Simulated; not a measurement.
# MoS₂: zone-centre modes as displacements

MoS₂, trigonal, space group R3m (No. 160), with a = 3.143 Å and c = 18.845 Å. The arrows show how the atoms move in three of the vibrations at the zone centre; half a period later all arrows turn round. Modes computed with PBEsol by linear response, at the computed lattice constants.

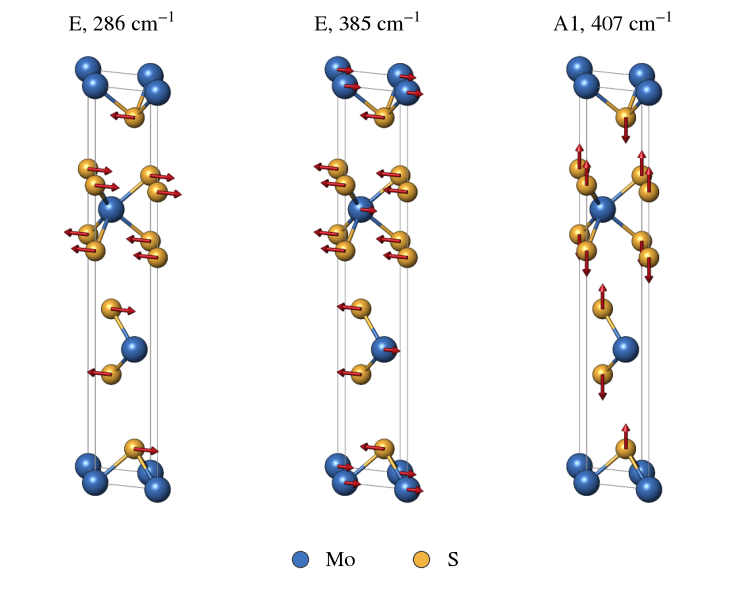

- The E mode at 286 cm⁻¹ is twofold, so the motion can also point elsewhere; in it the Mo atom stays at rest and the S atoms move.
- The E mode at 385 cm⁻¹ is twofold, so the motion can also point elsewhere; in it S has 60 % of the kinetic energy.
- The A1 mode at 407 cm⁻¹: only S atoms move.

The run (DFPT phonons, PBEsol, MoS2, 3 atoms, k-mesh 12×12×12, cutoff 420 eV) took 1.9 min on 4 threads of Arm Neoverse V2, shared host.
